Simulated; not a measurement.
# Single-point calculation of CaGe$_{2}$Pd$_{2}$

CaGe$_{2}$Pd$_{2}$ (I4/mmm, 5 atoms in the cell), computed with DFT PBE, scalar-relativistic, plane waves, PAW, no spin polarisation.

The structure derives from a Materials Project entry. It belongs to a series of runs on one base structure; here: input drawn at random. Figures and captions count atoms from 1; the log counts them from 0 in places.

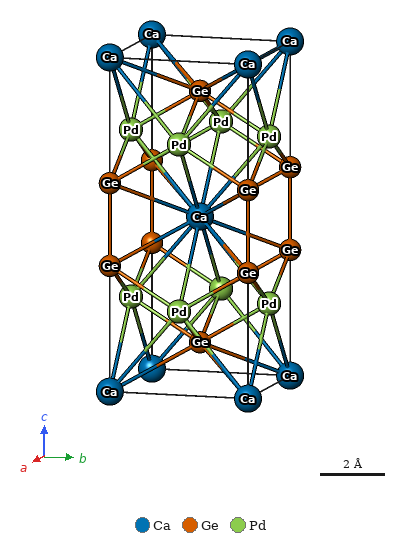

Fig. 1: The structure (ball-and-stick view of the cell 2 times as large as that of the calculation, set on its symmetry axes, seen slightly off an axis).

**The input**
```yaml
crystal:
  lattice:
    - [-2.2767921244, 2.2767921244, 5.3428409831]
    - [2.2767921244, -2.2767921244, 5.3428409831]
    - [2.2767921244, 2.2767921244, -5.3428409831]
  atoms:
    - { symbol: Ca, position: [0.0, 0.0, 0.0] }
    - { symbol: Ge, position: [0.3762142, 0.3762142, 0.0] }
    - { symbol: Ge, position: [0.6237858, 0.6237858, 0.0] }
    - { symbol: Pd, position: [0.75, 0.25, 0.5] }
    - { symbol: Pd, position: [0.25, 0.75, 0.5] }
basis:
  ecutwfc: 420
kpoints:
  mp_grid: { grid: [4, 1, 3] }
hamiltonian:
  xc: pbe
scf:
  occupations: { method: gaussian, width: 0.1 }
  lower_state_search: "off"
output:
  forces: true
  stress: true
  eigenvalues: true
```

Command:
```bash
dft run input.yaml --threads 1 --pin off --max-ram 1331MiB --backend cpu --events-out ev --progress --plain --runs-dir out
```

**Log**
```
Warning: crystal.symmetry: narrowed to the stabiliser of the k-point mesh — unitary ops 16 → 2; excluded 14 operations that carry a point of the 4×1×3 mesh (shift [0, 0, 0]) off the mesh (the run samples exactly the mesh kpoints.mp_grid names, as under crystal.symmetry.detect: false, and its converged state has the mesh's symmetry, not the crystal's; ε∞, the Born charges and the force constants of a linear response (`dielectric:` by the response, `phonons.method: dfpt`) are averaged over those of the crystal's operations that the state keeps within a tolerance, where `mesh_tensors`, `unaveraged_element` or `gamma_mean_max_change_ev_ang2` stands beside them; a row that `dielectric.field_direction` solves alone is averaged likewise, with nothing beside; a Γ-centred mesh of equal divisions is mapped onto itself by every operation and keeps the whole group, as does a half-shifted one under kpoints.further_shifts: images)
Engine: dft, x86_64-unknown-linux-gnu
Pseudopotentials: kind: paw
Pseudopotential: Ca, paw, valence charge 10, recommended cutoff 420 eV (normal), Ca.paw
Pseudopotential: Ge, paw, valence charge 14, recommended cutoff 420 eV (normal), Ge.paw
Pseudopotential: Pd, paw, valence charge 18, recommended cutoff 420 eV (normal), Pd.paw
Functional definition: PBE
  parameter kappa = 0.804
  parameter beta = 0.06672455060314922
  exchange = pbe_x(kappa = kappa, mu = beta*pi^2/3)
  correlation = pbe_c(beta = beta)
Crystal: 5 atoms, lattice volume = 110.784 Å³
Basis set: ecut = 420 eV, 2177 PW (Γ), exchange–correlation on 90×90×90 points (8 copies of the dense FFT grid, shifted against one another)
Bands: 45, of which v1, the nominal top of the filled ones, is band 37 counted from 1 (36 counted from 0)
Symmetry: 2 space group operations
k-points: 7 of 12
Non-local potential: Ca, projectors of the file, l = 0: 3, l = 1: 2, l = 2: 2
Non-local potential: Ge, projectors of the file, l = 0: 2, l = 1: 2, l = 2: 3, l = 3: 1
Non-local potential: Pd, projectors of the file, l = 0: 2, l = 1: 2, l = 2: 2, l = 3: 1
PAW form: soft (Blöchl's): semilocal exchange-correlation on the pseudo side does not see the compensation charge
PAW one-centre angular grid: Ca, 110 points (default); XC on 64 Gauss nodes
PAW one-centre angular grid: Ge, 590 points (default); XC on 64 Gauss nodes
PAW one-centre angular grid: Pd, 590 points (default); XC on 64 Gauss nodes
Initial density: superposition of atomic densities (neutral atoms: chi_scale 0, normalization atom), corrected by the library's trained network
Initial wavefunctions: pseudopotential atomic-orbital guess
Functional: x = pbe(κ = 0.804, μ = 0.2195149727645171), c = pbe(β = 0.06672455060314922)
SCF iter   1: F=—  HF=-24355.620561 eV  |F-HF|=—  |Δ(HF+E_count)|=         —  Δρ=9.30e-3  dr2=8.53e-2  ethr=1.77e-3  ⟨swp⟩=7.6  Hψ=1292  notcnv=0  defer=2
preconditioner: auto → Kerker (q_TF=auto, 2.551 Å⁻¹)  [metal: Δε(μ)=0.127 eV  Ē_g=15.830 eV  σ=0.100 eV  W_gap=0.47  n_scr=32 (ndim 8)  ℏωp=26.4 eV  f_vac=0.000  D(μ)=2.81/eV (n_scr^D=14)]
SCF iter   2: F=—  HF=-24355.606611 eV  |F-HF|=—  |Δ(HF+E_count)|=   1.40e-2  Δρ=4.84e-3  dr2=3.46e-2  ethr=1.15e-4  ⟨swp⟩=1.0  Hψ=371  notcnv=0  defer=2
SCF iter   3: F=—  HF=-24355.597840 eV  |F-HF|=—  |Δ(HF+E_count)|=   8.77e-3  Δρ=1.21e-3  dr2=4.64e-3  ethr=4.68e-5  ⟨swp⟩=2.0  Hψ=400  notcnv=0  defer=2
SCF iter   4: F=—  HF=-24355.597066 eV  |F-HF|=—  |Δ(HF+E_count)|=   7.73e-4  Δρ=5.03e-4  dr2=5.37e-4  ethr=6.27e-6  ⟨swp⟩=2.7  Hψ=485  notcnv=0  defer=2
SCF iter   5: F=—  HF=-24355.596965 eV  |F-HF|=—  |Δ(HF+E_count)|=   1.01e-4  Δρ=2.29e-4  dr2=6.93e-5  ethr=7.25e-7  ⟨swp⟩=2.0  Hψ=496  notcnv=0  defer=2
SCF iter   6: F=—  HF=-24355.597031 eV  |F-HF|=—  |Δ(HF+E_count)|=   6.58e-5  Δρ=1.09e-4  dr2=2.16e-5  ethr=9.37e-8  ⟨swp⟩=2.0  Hψ=498  notcnv=0  defer=2
SCF iter   7: F=—  HF=-24355.597026 eV  |F-HF|=—  |Δ(HF+E_count)|=   4.45e-6  Δρ=4.08e-5  dr2=2.51e-6  ethr=2.91e-8  ⟨swp⟩=2.0  Hψ=498  notcnv=0  defer=2
SCF iter   8: F=—  HF=-24355.597027 eV  |F-HF|=—  |Δ(HF+E_count)|=   3.56e-7  Δρ=1.24e-5  dr2=2.38e-7  ethr=3.40e-9  ⟨swp⟩=2.0  Hψ=393  notcnv=0  defer=2
SCF iter   9: F=-24355.597027 eV  HF=-24355.597027 eV  |F-HF|=6.26e-10  |Δ(HF+E_count)|=   5.41e-8  Δρ=4.35e-6  dr2=2.83e-8  ethr=1.35e-10  ⟨swp⟩=8.7  Hψ=1238  notcnv=0
SCF 1 converged in 9 iterations: F = -24355.597027 eV  dr2 = 2.83e-8
  greatest PAW one-centre occupation: 0.999 electrons in one spin orbital (limit 2), on the Pd atom at site 4 (counted from 0), in its partial waves of l = 0
```

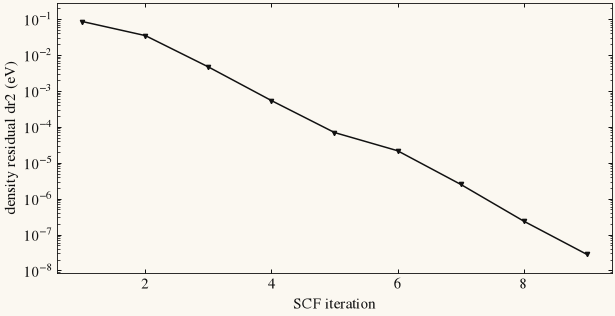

Fig. 2: Convergence of the self-consistent field: density residual dr2 against the SCF iteration. The residual falls at every step.

```
SCF converged after 9 iterations
Free energy (F): -24355.597027 eV
Harris-Foulkes:  -24355.597027 eV  (|F-HF|=6.26e-10)
Internal energy: -24355.579227 eV  (E = F + TS)
E sigma→0 (E₀):  -24355.588127 eV
Entropy (-TS):   -0.017800 eV (-3.560 meV/atom)
Fermi energy:    10.625022 eV
--- Per-component energies (eV) ---
  E_band       = -960.346139
  E_kinetic    = 1519.758544
  E_local      = -11007.979175  (includes V_loc(G=0)·N_el)
  E_nonlocal   = 1331.589442
  E_hartree    = 4630.884929
  E_xc         = -622.595731
  E_vxc        = -719.334130  (∫ρ·V_xc dr)
  E_paw        = -12396.847640  (= ΣΔE_a)
  E_vpaw       = -1346.152354  (= ΣTr[D̂ρ^β])
  E_aug_tail   = 0.000988  (compensation charges beyond the density's cutoff)
  E_ewald      = -7810.390584
  E_smearing   = -0.017800  (= −TS)
  E_closure    = 0.000000  (closes the sum)
  Σ components = -24355.597027   (vs F -24355.597027, Δ=0.00e0)
--- Forces (eV/Å), atoms counted from 1 ---
  atom   1  Ca     0.00000000     0.00000000     0.00000000
  atom   2  Ge    -0.34815131     0.34206314    -1.08944733
  atom   3  Ge     0.34815131    -0.34206314     1.08944733
  atom   4  Pd     0.18064113     0.14155968     0.05029397
  atom   5  Pd    -0.18064113    -0.14155968    -0.05029397
  max |Σ_I F_I| component: 0.00e0 eV/Å
--- Stress (GPa, compression-positive) ---
      -10.394143       1.023814       2.148144
        1.023814      -9.225201      -1.424197
        2.148145      -1.424198      -7.300660
  P = ⅓ Tr σ = -8.9733 GPa (-89.733 kbar)
--- Band table (eV; the first three rows and the last of 7) ---
  k-point 0: bands = ["-73.7113", "-73.7075", "-39.5402", "-39.5191", "-39.4247", "-39.4007", "-39.3904", "-39.3750", "-31.0758", "-13.7944", "-13.7593", "-13.7442", "-13.7247", "-13.7211", "-13.7174", "-13.7118", "-13.7098", "-13.6971", "-13.6653", "-12.0853", "-12.0665", "-11.9963", "0.6086", "3.1925", "5.9502", "6.7882", "6.8419", "7.1078", "7.8184", "8.0505", "8.0897", "8.4265", "8.7021", "8.8735", "9.3487", "10.2024", "10.2454", "11.7545", "12.0923", "12.1343", "12.7736", "13.7850", "14.4235", "14.5683", "14.6062"]
  k-point 1: bands = ["-73.7099", "-73.7089", "-39.5426", "-39.5170", "-39.4174", "-39.4094", "-39.3835", "-39.3809", "-31.0750", "-13.7945", "-13.7615", "-13.7455", "-13.7241", "-13.7195", "-13.7171", "-13.7120", "-13.7108", "-13.6984", "-13.6647", "-12.0956", "-12.0759", "-11.9946", "1.3169", "3.2726", "5.9948", "6.9068", "7.1054", "7.3754", "7.4723", "7.7718", "8.0917", "8.2605", "8.2930", "8.4052", "8.6398", "9.7043", "9.9270", "10.1225", "10.5257", "13.6507", "13.7990", "13.8822", "14.3794", "14.5228", "15.0194"]
  k-point 2: bands = ["-73.7107", "-73.7081", "-39.5368", "-39.5219", "-39.4207", "-39.4037", "-39.3890", "-39.3782", "-31.0756", "-13.7945", "-13.7595", "-13.7451", "-13.7248", "-13.7204", "-13.7173", "-13.7117", "-13.7103", "-13.6975", "-13.6649", "-12.0913", "-12.0673", "-11.9962", "0.9231", "3.0631", "6.2900", "6.6616", "6.8687", "7.3772", "7.5075", "7.8195", "8.2170", "8.4305", "8.5204", "8.6506", "8.7984", "9.1546", "10.9048", "10.9134", "11.9841", "12.7512", "13.7360", "14.1105", "14.6386", "14.7195", "14.7409"]
  k-point 6: bands = ["-73.7102", "-73.7086", "-39.5304", "-39.5278", "-39.4229", "-39.4049", "-39.3876", "-39.3769", "-31.0753", "-13.7945", "-13.7609", "-13.7452", "-13.7249", "-13.7196", "-13.7170", "-13.7121", "-13.7109", "-13.6972", "-13.6646", "-12.0913", "-12.0739", "-11.9958", "1.2648", "2.9019", "6.4521", "6.7605", "7.0433", "7.3743", "7.4168", "7.5894", "8.0158", "8.1601", "8.2458", "8.3451", "8.7191", "9.5664", "10.2799", "11.2915", "11.8924", "12.8947", "13.6364", "14.0721", "14.2069", "14.8003", "15.2875"]
```

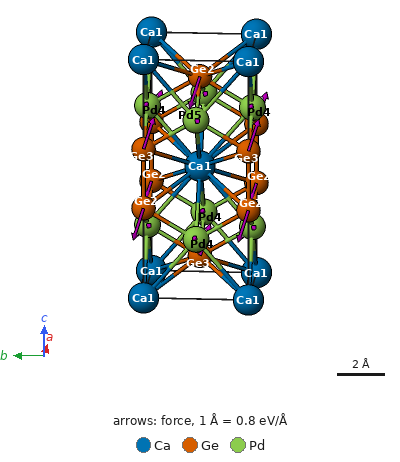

Fig. 3: Forces on the atoms as pink arrows (ball-and-stick view of the cell 2 times as large as that of the calculation, set on its symmetry axes, seen at an oblique angle; atoms are numbered from 1 in the order of the input). The largest act on Ge2, Ge3 (1.19 eV/Å). 

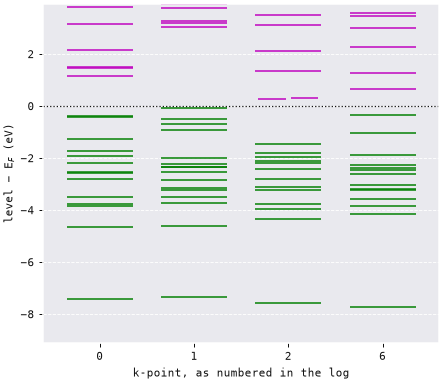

Fig. 4: Kohn–Sham levels near the Fermi level (dotted) at the few k-points that the log prints; levels within 0.02 eV of each other stand side by side. The system is metallic on the full mesh.

**Key numbers**

```csv
quantity,value
outcome,converged
space group (tolerance 0.01 Å),I4/mmm (139)
electrons treated,74
free energy,−24355.5970 eV
Fermi energy,10.625 eV
gap on the k-point mesh,none (metallic)
pressure,−8.97 GPa
largest force (length of the vector),1.194 eV/Å
hardware,"1 thread of an x86-64 CPU, shared host"
wall time,6 s
peak memory,0.42 GiB
```

The k-point mesh is coarse (a preliminary or cheap run), so energies and forces are approximate. The program warns: the k-point mesh lowers the symmetry that the run can use.
